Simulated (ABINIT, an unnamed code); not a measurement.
**A GW run on SrCd2P2 (P-3m1) in ABINIT, with inputs changed**

What do changed inputs do to GW on SrCd2P2 (P-3m1)?

Main program and level: ABINIT 10.8.3; LDA and many-body steps on it, plane waves.

**1. Set-up**

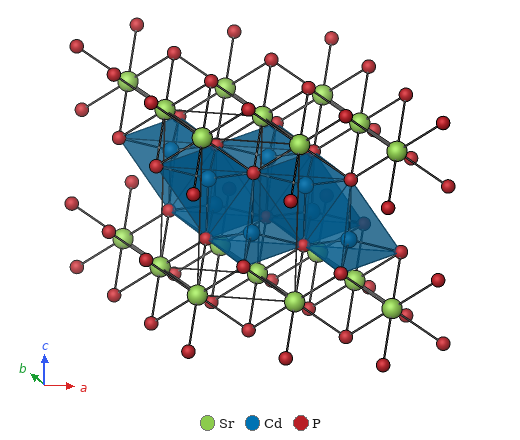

Start, viewed slightly off an axis; strontium green, cadmium blue, phosphorus red. 2×2×1 cells are drawn. Some periodic images of atoms are drawn too.

The cell and positions are those that the Materials Project relaxed with its own functionals (PBE, PBE+U or r2SCAN), kept fixed.

**2. Screening, 3×3×2 mesh, 141 bands, screening to 141.5 eV**

This step: ABINIT 10.8.3; RPA screening on LDA, plane waves, norm-conserving pseudopotentials.

The RPA dielectric matrix is built and inverted for each q.

run.abi reads:

```
acell 3*1.0 Angstrom
rprim 
  4.359522220972 0.000000000007 0.000000000000
  -2.179761110492 3.775456991721 0.000000000000
  0.000000000000 0.000000000000 7.311534070000
ntypat 3
znucl 38 48 15
natom 5
typat 1 2 2 3 3
xred 
  0.000000000000 0.000000000000 0.000000000000
  0.333333333333 0.666666666667 0.634871280000
  0.666666666667 0.333333333333 0.365128720000
  0.666666666667 0.333333333333 0.745674790000
  0.333333333333 0.666666666667 0.254325210000
pp_dirpath "pseudos"
pseudos "Sr.upf, Cd.upf, P.upf"
ecut 47
ngkpt 3 3 2
nshiftk 1
shiftk 0 0 0
kptopt 1
chksymbreak 0
istwfk *1
occopt 1
irdwfk 1
optdriver 3
nband 141
ecuteps 5.2
inclvkb 2
awtr 1
symchi 1
indata_prefix "in"
outdata_prefix "out"
tmpdata_prefix "tmp"
```

Command:

```sh
OMP_NUM_THREADS=1 mpirun -n 8 abinit run.abi > log
```

Log:

```text
.Version 10.8.3 of ABINIT. v10.8.2 released Aug 2026.

 Symmetries : space group P-3 m 1 (#164); Bravais hP (primitive hexag.)
[... echo of the input left out ...]
== DATASET  1 ==================================================================
-   mpi_nproc: 8, omp_nthreads: 1 (-1 if OMP is not activated)

--- !DatasetInfo
iteration_state: {dtset: 1, }
dimensions: {natom: 5, nkpt: 6, mband: 141, nsppol: 1, nspinor: 1, nspden: 1, mpw: 12546, }
cutoff_energies: {ecut:  47.0, pawecutdg:  -1.0, }
electrons: {nelect:   6.00000000E+01, charge:   0.00000000E+00, occopt:   1.00000000E+00, tsmear:   1.00000000E-02, }

 SCREENING: Calculation of the susceptibility and dielectric matrices

 Based on a program developped by R.W. Godby, V. Olevano, G. Onida, and L. Reining.
 Incorporated in ABINIT by V. Olevano, G.-M. Rignanese, and M. Torrent.
.Using double precision arithmetic ; gwpc =  8

[... cell and pseudopotentials left out ...]
--------------------------------------------------------------------------------

 ==== K-mesh for the wavefunctions ====
 Number of points in the irreducible wedge :     6
[... list of points left out ...]
 Together with 12 symmetry operations and time-reversal symmetry
 yields    18 points in the full Brillouin Zone.

 ==== Q-mesh for the screening function ====
 Number of points in the irreducible wedge :     6
[... list of points left out ...]
 Together with 12 symmetry operations and time-reversal symmetry
 yields    18 points in the full Brillouin Zone.

 setmesh: FFT mesh size selected  =    30x   30x   60
          total number of points  =        54000

 vcoul_init : cutoff-mode = AUXILIARY_FUNCTION
 q-points for optical limit:   1
     1)      0.000010    0.000020    0.000030

- screening: taking advantage of time-reversal symmetry
- Maximum band index for partially occupied states nbvw = 30
- Remaining bands to be divided among processors   nbcw = 111
- Number of bands treated by each node ~13

 Number of electrons calculated from density =   60.0000; Expected =   60.0000
 average of density, n =  0.073882
 r_s =    1.4784
 omega_plasma =   26.2195 [eV]

 calculating chi0 at frequencies [eV] :
  1    0.000000E+00    0.000000E+00
  2    0.000000E+00    2.621950E+01

--------------------------------------------------------------------------------
  q-point number  1        q = ( 0.000000, 0.000000, 0.000000) [r.l.u.]
--------------------------------------------------------------------------------
[... chi0 elements left out ...]
 For q-point:  0.000010 0.000020 0.000030
  dielectric constant =  96.2407
  dielectric constant without local fields = 104.1342

  Average fulfillment of the sum rule on Im[epsilon] for q-point    1 :     52.73  [%]
[... wings left out ...]
  q-point number  2        q = ( 0.333333, 0.000000, 0.000000) [r.l.u.]
--------------------------------------------------------------------------------
[... chi0 elements left out ...]
  Average fulfillment of the sum rule on Im[epsilon] for q-point    2 :     57.05  [%]

 [... 4 further q-points ...]
```

It took 69 s on 8 MPI ranks of Intel Xeon at 2.60GHz (Ice Lake), shared host; peak memory 3.4 GiB.

This step gave:

```yaml
eps_infinity_with_local_fields_on_this_mesh_along_the_program_s_q_direction: 96.24
the_same_without_local_fields: 104.1
plasma_frequency: 26.22 eV
plane_waves_in_the_screening_matrix: 465
```

Local fields lower ε∞ by 8 %. The value itself is an artefact of the mesh, where one narrow direct gap carries too much weight.

**3. Base**

The self-energy is evaluated for the states that the input lists, and the levels follow from it, in one-shot runs by the linearised quasiparticle equation.

This step: G0W0 on LDA, plane waves, norm-conserving pseudopotentials.

run.abi: that of step 2 with these lines changed.

```diff
@@ -26,8 +26,15 @@
 irdwfk 1
-optdriver 3
+optdriver 4
 nband 141
+gwcalctyp 0
+ecutsigx 47
+symsigma 1
+nkptgw 1
+kptgw 
+  0.0000000000 0.0000000000 0.0000000000
+bdgw 
+  29 32
 ecuteps 5.2
-inclvkb 2
-awtr 1
-symchi 1
+irdscr 1
+ppmodel 1
 indata_prefix "in"
```

Log:

```text
.Version 10.8.3 of ABINIT. v10.8.2 released Aug 2026.

 Symmetries : space group P-3 m 1 (#164); Bravais hP (primitive hexag.)
[... echo of the input left out ...]
== DATASET  1 ==================================================================
-   mpi_nproc: 8, omp_nthreads: 1 (-1 if OMP is not activated)

--- !DatasetInfo
iteration_state: {dtset: 1, }
dimensions: {natom: 5, nkpt: 6, mband: 141, nsppol: 1, nspinor: 1, nspden: 1, mpw: 12546, }
cutoff_energies: {ecut:  47.0, pawecutdg:  -1.0, }
electrons: {nelect:   6.00000000E+01, charge:   0.00000000E+00, occopt:   1.00000000E+00, tsmear:   1.00000000E-02, }

 SIGMA: Calculation of the GW corrections

 Based on a program developped by R.W. Godby, V. Olevano, G. Onida, and L. Reining.
 Incorporated in ABINIT by V. Olevano, G.-M. Rignanese, and M. Torrent.
.Using double precision arithmetic ; gwpc =  8

[... cell and pseudopotentials left out ...]
--------------------------------------------------------------------------------

 ==== K-mesh for the wavefunctions ====
 Number of points in the irreducible wedge :     6
[... list of points left out ...]
 Together with 12 symmetry operations and time-reversal symmetry
 yields    18 points in the full Brillouin Zone.

 ==== Q-mesh for screening function ====
 Number of points in the irreducible wedge :     6
[... list of points left out ...]
 Together with 12 symmetry operations and time-reversal symmetry
 yields    18 points in the full Brillouin Zone.

 vcoul_init : cutoff-mode = AUXILIARY_FUNCTION
 q-points for optical limit:   1
     1)      0.000010    0.000020    0.000030
 setmesh: FFT mesh size selected  =    45x   45x   90
          total number of points  =       182250

 Number of electrons calculated from density =   60.0000; Expected =   60.0000
 average of density, n =  0.073882
 r_s =    1.4784
 omega_plasma =   26.2195 [eV]

 === KS Band Gaps ===
  >>>> For spin  1
   Minimum direct gap =   0.5089 [eV], located at k-point      :   0.0000  0.0000  0.0000
   Fundamental gap    =   0.5089 [eV], Top of valence bands at :   0.0000  0.0000  0.0000
                                       Bottom of conduction at :   0.0000  0.0000  0.0000
 SIGMA fundamental parameters:
 PLASMON POLE MODEL  1
 number of plane-waves for SigmaX                12505
 number of plane-waves for SigmaC and W            465
 number of plane-waves for wavefunctions         12505
 number of bands                                   141
 number of independent spin polarizations            1
 number of spinorial components                      1
 number of k-points in IBZ                           6
 number of q-points in IBZ                           6
 number of symmetry operations                      12
 number of k-points in BZ                           18
 number of q-points in BZ                           18
 number of frequencies for dSigma/dE                 9
 frequency step for dSigma/dE [eV]                0.25
 number of omega for Sigma on real axis              0
 max omega for Sigma on real axis  [eV]           0.00
 zcut for avoiding poles [eV]                     0.10

 EPSILON^-1 parameters (SCR file):
 dimension of the eps^-1 matrix on file            465
 dimension of the eps^-1 matrix used               465
 number of plane-waves for wavefunctions         12505
 number of bands                                   141
 number of q-points in IBZ                           6
 number of frequencies                               2
 number of real frequencies                          1
 number of imag frequencies                          1

 matrix elements of self-energy operator (all in [eV])

 Perturbative Calculation

--- !SelfEnergy_ee
iteration_state: {dtset: 1, }
kpoint     : [   0.000,    0.000,    0.000, ]
spin       : 1
KS_gap     :    0.509
QP_gap     :    1.187
Delta_QP_KS:    0.678
data: !SigmaeeData |
     Band     E0 <VxcDFT>   SigX SigC(E0)      Z dSigC/dE  Sig(E)    E-E0       E
       29   6.796 -13.067 -14.871   1.562   0.778  -0.286 -13.255  -0.188   6.608
       30   6.796 -13.067 -14.871   1.562   0.778  -0.286 -13.255  -0.188   6.608
       31   7.305 -10.816  -6.518  -3.681   0.794  -0.259 -10.326   0.489   7.794
       32   7.520 -12.469  -8.044  -3.481   0.794  -0.259 -11.720   0.750   8.270

== END DATASET(S) ==============================================================
================================================================================

 -outvars: echo values of variables after computation  --------
           etotal      0.0000000000E+00
            nband         141
             nkpt           6
          spgroup         164
 [... the other variables as echoed above ...]

 Calculation completed.
```

Run time: 9.8 s. Hardware: 8 MPI ranks; peak memory 2.5 GiB; 76 s of CPU time.

Numbers from this step:

```yaml
g0w0_gap_on_the_points_computed: 1.186 eV
starting_gap_on_the_mesh: 0.5089 eV
k_of_the_valence_top: 0, 0, 0
k_of_the_conduction_bottom: 0, 0, 0
z_at_the_valence_top: 0.778
z_at_the_conduction_bottom: 0.794
least_direct_g0w0_gap_on_the_computed_points: 1.186 eV
```

The gap on the mesh goes from 0.51 eV to 1.19 eV, a correction of +0.68 eV.

**4. Smaller part of the screening matrix**

run.abi: that of step 3 with these lines changed.

```diff
@@ -36,3 +36,3 @@
   29 32
-ecuteps 5.2
+ecuteps 1.3
 irdscr 1
```

Log:

```text
.Version 10.8.3 of ABINIT. v10.8.2 released Aug 2026.

 Symmetries : space group P-3 m 1 (#164); Bravais hP (primitive hexag.)
[... echo of the input left out ...]
== DATASET  1 ==================================================================
-   mpi_nproc: 8, omp_nthreads: 1 (-1 if OMP is not activated)

--- !DatasetInfo
iteration_state: {dtset: 1, }
dimensions: {natom: 5, nkpt: 6, mband: 141, nsppol: 1, nspinor: 1, nspden: 1, mpw: 12546, }
cutoff_energies: {ecut:  47.0, pawecutdg:  -1.0, }
electrons: {nelect:   6.00000000E+01, charge:   0.00000000E+00, occopt:   1.00000000E+00, tsmear:   1.00000000E-02, }

 SIGMA: Calculation of the GW corrections

 Based on a program developped by R.W. Godby, V. Olevano, G. Onida, and L. Reining.
 Incorporated in ABINIT by V. Olevano, G.-M. Rignanese, and M. Torrent.
.Using double precision arithmetic ; gwpc =  8

[... cell and pseudopotentials left out ...]
--------------------------------------------------------------------------------

 ==== K-mesh for the wavefunctions ====
 Number of points in the irreducible wedge :     6
[... list of points left out ...]
 Together with 12 symmetry operations and time-reversal symmetry
 yields    18 points in the full Brillouin Zone.

 ==== Q-mesh for screening function ====
 Number of points in the irreducible wedge :     6
[... list of points left out ...]
 Together with 12 symmetry operations and time-reversal symmetry
 yields    18 points in the full Brillouin Zone.

 vcoul_init : cutoff-mode = AUXILIARY_FUNCTION
 q-points for optical limit:   1
     1)      0.000010    0.000020    0.000030
 setmesh: FFT mesh size selected  =    45x   45x   90
          total number of points  =       182250

 Number of electrons calculated from density =   60.0000; Expected =   60.0000
[...]
number of k-points in IBZ                           6
 number of q-points in IBZ                           6
 number of symmetry operations                      12
 number of k-points in BZ                           18
 number of q-points in BZ                           18
 number of frequencies for dSigma/dE                 9
 frequency step for dSigma/dE [eV]                0.25
 number of omega for Sigma on real axis              0
 max omega for Sigma on real axis  [eV]           0.00
 zcut for avoiding poles [eV]                     0.10

 EPSILON^-1 parameters (SCR file):
 dimension of the eps^-1 matrix on file            465
 dimension of the eps^-1 matrix used                55
 number of plane-waves for wavefunctions         12505
 number of bands                                   141
 number of q-points in IBZ                           6
 number of frequencies                               2
 number of real frequencies                          1
 number of imag frequencies                          1

 matrix elements of self-energy operator (all in [eV])

 Perturbative Calculation

--- !SelfEnergy_ee
iteration_state: {dtset: 1, }
kpoint     : [   0.000,    0.000,    0.000, ]
spin       : 1
KS_gap     :    0.509
QP_gap     :    1.067
Delta_QP_KS:    0.558
data: !SigmaeeData |
     Band     E0 <VxcDFT>   SigX SigC(E0)      Z dSigC/dE  Sig(E)    E-E0       E
       29   6.796 -13.067 -14.871   1.860   0.793  -0.261 -13.023   0.044   6.840
       30   6.796 -13.067 -14.871   1.860   0.793  -0.261 -13.023   0.044   6.840
       31   7.305 -10.816  -6.518  -3.549   0.805  -0.243 -10.214   0.602   7.907
       32   7.520 -12.469  -8.044  -3.340   0.803  -0.245 -11.598   0.872   8.392

== END DATASET(S) ==============================================================
================================================================================

 -outvars: echo values of variables after computation  --------
           etotal      0.0000000000E+00
            nband         141
             nkpt           6
          spgroup         164
 [... the other variables as echoed above ...]

 Calculation completed.
```

The job ended after 5.5 s (8 MPI ranks; peak memory 0.41 GiB; 42 s of CPU time).

This step gave:

```yaml
g0w0_gap_on_the_points_computed: 1.067 eV
starting_gap_on_the_mesh: 0.5089 eV
k_of_the_valence_top: 0, 0, 0
k_of_the_conduction_bottom: 0, 0, 0
z_at_the_valence_top: 0.793
z_at_the_conduction_bottom: 0.805
least_direct_g0w0_gap_on_the_computed_points: 1.067 eV
```

**5. Unknown plasmon-pole model**

run.abi: that of step 4 with these lines changed.

```diff
@@ -36,5 +36,5 @@
   29 32
-ecuteps 1.3
+ecuteps 5.2
 irdscr 1
-ppmodel 1
+ppmodel 7
 indata_prefix "in"
```

Log:

```text
.Version 10.8.3 of ABINIT. v10.8.2 released Aug 2026.

 Symmetries : space group P-3 m 1 (#164); Bravais hP (primitive hexag.)
================================================================================
 Values of the parameters that define the memory need of the present run
     intxc =       0    ionmov =       0      iscf =       7    lmnmax =       6
     lnmax =       6     mgfft =      90  mpssoang =       3    mqgrid =    4265
     natom =       5  nloc_mem =       1    nspden =       1   nspinor =       1
    nsppol =       1      nsym =      12    n1xccc =    2501    ntypat =       3
    occopt =       1   xclevel =       1
-    mband =         141        mffmem =           1         mkmem =           1
       mpw =       12546          nfft =      262440          nkpt =           6
================================================================================
  Rough estimation (10% accuracy) of disk space for files :
================================================================================

--------------------------------------------------------------------------------
------------- Echo of variables that govern the present computation ------------
--------------------------------------------------------------------------------
 -outvars: echo values of preprocessed input variables --------
            acell      1.8897261259E+00  1.8897261259E+00  1.8897261259E+00 Bohr

             bdgw          29      32
      chksymbreak           0
             ecut      4.70000000E+01 Hartree
          ecuteps      5.20000000E+00 Hartree
         ecutsigx      4.70000000E+01 Hartree
          ecutwfn      4.70000000E+01 Hartree
-          fftalg         312
           irdscr           1
           irdwfk           1

              ixc       -1012
[...]
pspatm : epsatm=   23.37058476
         --- l  ekb(1:nproj) -->
[...]
pspatm: atomic psp has been read  and splines computed

- P Generated using ONCVPSP code by D. R. Hamann
- 15.00000   5.00000  180309                  znucl, zion, pspdat
12 -1012 2 -1 1298                            pspcod,pspxc,lmax,lloc,mmax
     nproj     2     2     2
  pspatm : epsatm=    7.03163270
         --- l  ekb(1:nproj) -->
[...]
1    3.452929    0.907117
             2   -3.024864   -0.802189
 pspatm: atomic psp has been read  and splines computed

   4.38150675E+03                                ecore*ucvol(ha*bohr**3)
--------------------------------------------------------------------------------

 ==== K-mesh for the wavefunctions ====
 Number of points in the irreducible wedge :     6
 Reduced coordinates and weights :

     1)     0.00000000E+00  0.00000000E+00  0.00000000E+00       0.05556
     2)     3.33333333E-01  0.00000000E+00  0.00000000E+00       0.33333
     3)     3.33333333E-01  3.33333333E-01  0.00000000E+00       0.11111
[...]
Together with 12 symmetry operations and time-reversal symmetry
 yields    18 points in the full Brillouin Zone.

 ==== Q-mesh for screening function ====
 Number of points in the irreducible wedge :     6
 Reduced coordinates and weights :

[...]
5)     3.33333333E-01  0.00000000E+00  5.00000000E-01       0.33333
     6)     3.33333333E-01  3.33333333E-01  5.00000000E-01       0.11111

 Together with 12 symmetry operations and time-reversal symmetry
 yields    18 points in the full Brillouin Zone.

 vcoul_init : cutoff-mode = AUXILIARY_FUNCTION
 q-points for optical limit:   1
     1)      0.000010    0.000020    0.000030
 setmesh: FFT mesh size selected  =    45x   45x   90
          total number of points  =       182250

 Number of electrons calculated from density =   60.0000; Expected =   60.0000
 average of density, n =  0.073882
 r_s =    1.4784
 omega_plasma =   26.2195 [eV]

--- !BUG
message: |
    Wrong ppm%model: 7

--- !BUG
message: |
    Wrong ppm%model: 7

--- from the log ---
Wrong ppm%model: 7
```

Wall time 4.6 s (8 MPI ranks); peak memory 0.41 GiB.

The run stopped with an error after 4.6 s.

The program's words: Wrong ppm%model: 7

The fault put into this input: unknown plasmon-pole model.

**6. The runs together**

Times are wall times on 8 MPI ranks of Intel Xeon at 2.60GHz (Ice Lake), shared host, good to a factor of about two. A run's time includes the screening step that it read.

| run | mesh | bands | screening cutoff (eV) | DFT gap (eV) | gap on the mesh (eV) | direct (eV) | ε∞ used | time |
| --- | --- | --- | --- | --- | --- | --- | --- | --- |
| base | 3×3×2 | 141 | 141.5 | 0.509 | 1.186 | 1.186 | 96.24 | 79 s |
| smaller part of the screening matrix | 3×3×2 | 141 | 35.4 | 0.509 | 1.067 | 1.067 | 96.24 | 75 s |

**7. Summary of results**

| Property | Result |
| --- | --- |
| base | 1.186 eV |
| smaller part of the screening matrix | 1.067 eV |
| known limits | not at the basis limit; screening runs away on this mesh; no spin-orbit coupling; coarse k mesh |

**Reading.** Smaller part of the screening matrix: −0.119 eV against base (keys changed: ecuteps). Bands and cutoff are finite, so the gap is not at the basis limit. The miss can reach some tenths of an eV and take either sign; the mesh is an error of its own. In the G0W0 runs levels were corrected at 1 k point alone, so a gap called «on the mesh» is the least over those, and an edge elsewhere would be missed. The 3×3×2 mesh is coarse for this cell, which bears on the long-range parts of exchange and screening. For the LDA start: On this mesh the RPA ε∞ passes 90, more than nearly any semiconductor shows; a coarse mesh does this where one point with a narrow direct gap carries much weight. The screening is then too strong, and the G0W0 gap should not be taken as the material's. The many-body steps are scalar-relativistic: spin-orbit coupling is not in them.

[Paths, hosts, dates, memory and timing lines, banners, echoed tables and standing remarks are left out of the program output.]

[Logs are printed without paths, hosts, clocks, repeated set-up lines and the standing remarks that a program may print on its own settings, such as how far it seeks lower states.]

[Runs of the session that timed out or met a known fault of the program may be left out.]

[Hosts, paths, dates, database ids (printed as entryN), source tags and the programs' standing remarks are cut or masked in the printed files.]

[G0W0 gaps are taken among the corrected bands and points alone; a level outside them can change the order at an edge.]

[Where the unnamed code stands beside ABINIT at settings called matched, ABINIT's density can come from a denser mesh and the files from another edition; pairs whose starting gaps differed by over 0.03 eV were left out, so agreement reads better than it is.]
